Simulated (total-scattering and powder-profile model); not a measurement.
# When intensities mislead: texture in Ti₂CdC

Ti₂CdC, hexagonal, space group P6₃/mmc (No. 194); a = 3.090 Å and c = 14.463 Å (computed by DFT). The lines were simulated for Cu Kα₁ and Kα₂ radiation, once for crystallites that point in all directions alike and once for a sample with a preferred orientation. Lines that stand closer than their width are drawn as one, and each pattern is scaled to its own strongest.

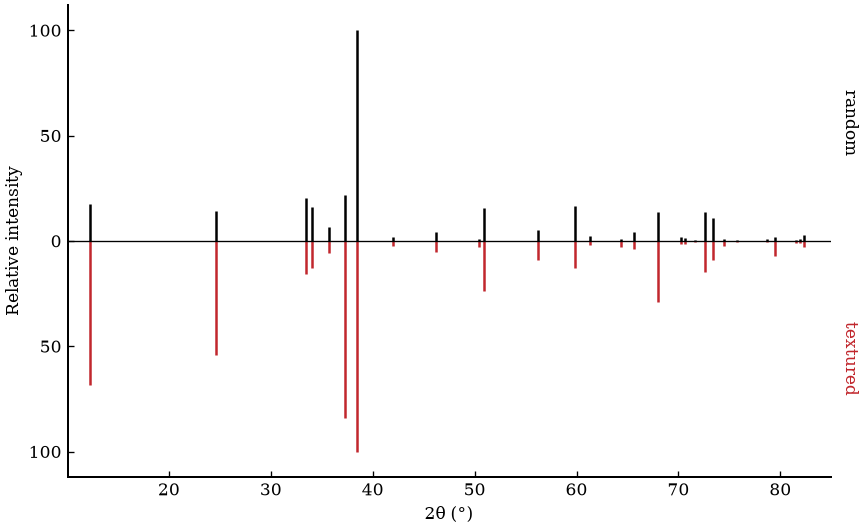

(006) at 37.3° changes most, from 22 % to 84 % of the strongest peak. The texture follows the March–Dollase function with parameter 0.7, under 1: crystallites lie mostly with (001) planes parallel to the sample's surface, as plates do, and reflections of planes near to them gain. Positions don't change, so such a pattern still fits the lattice but not the intensities that the structure alone would give. Whether Ti₂CdC takes this structure at room conditions isn't tested here.
